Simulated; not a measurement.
## Electronic structure of Be in real space

```
CELL_PARAMETERS angstrom
-2.17757 0.00000 0.00000
0.00000 0.00000 3.44867
1.08878 1.88583 0.00000
ATOMIC_POSITIONS crystal
Be 0.40672 0.25000 0.69037
Be 0.59328 0.75000 0.30963
```

Space group P2₁/m; not relaxed (largest force 0.8 eV/Å).

Computed with DFT LDA+D3(BJ), scalar-relativistic, plane waves, PAW.

The density is the valence pseudo-density of a PAW calculation; it isn't the true density close to the nuclei.

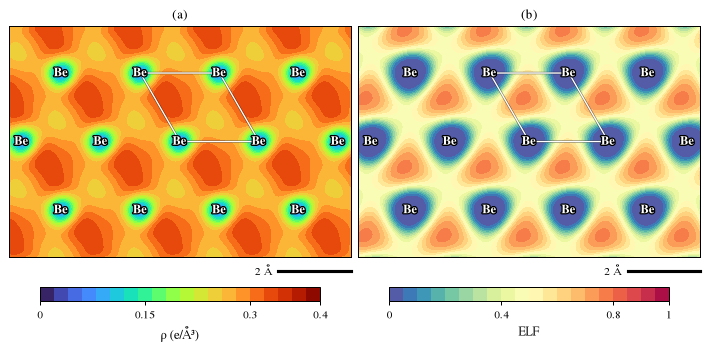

Figure 1. (a) valence electron density; (b) ELF on the (010) plane of the conventional cell.

What do the fields say about this system?

Answer. The plane passes through Be nuclei. Be–Be (2.18 Å): ρ is about 0.32 e/Å³ halfway; the ELF peaks at about 0.70 between the atoms. Between the atoms the lowest density in this plane is 0.25 e/Å³.

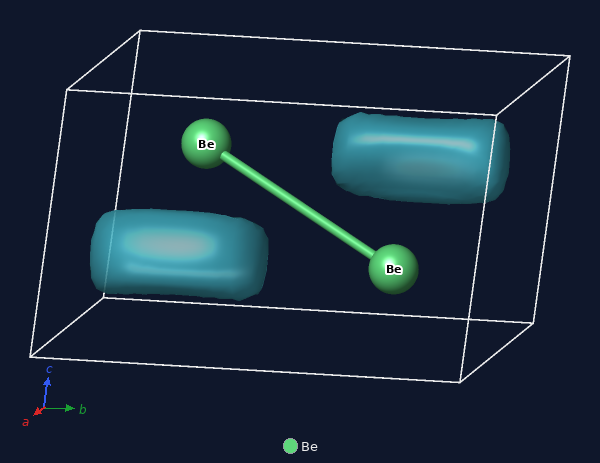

Figure 2. Isosurface of the electron localisation function at 0.7 (cyan), seen slightly off an axis. Core shells and regions of very low density are left out. Sticks mark near contacts.

Where are the electrons localised?

Answer. The ELF exceeds this value in two pockets between the atoms, centred on no nucleus (multi-centre or interstitial), counted in one cell of 2 atoms. Regions shared between cells count once. There are no localised bonds or lone pairs at this value. Along the contacts the grid gives the following. Be–Be (2.04 Å): the ELF peaks at about 0.65 between the atoms. Be–Be (2.10 Å): the ELF peaks at about 0.65 between the atoms.

Does the calculation make it a metal, or give it a gap?

Answer. It is gapless in this calculation (a metal or semimetal).

Timing: the LDA+D3(BJ) single point behind this (2 atoms in its input) needed 38 s on one thread of Arm Neoverse N1, with a peak memory of 0.61 GiB. Launch command: `dft run input.yaml --threads 1 --pin off --max-ram 2048MiB --backend cpu --events-out ev --progress --plain --runs-dir out`. The host was shared, so the time is rough. The program was a development build.
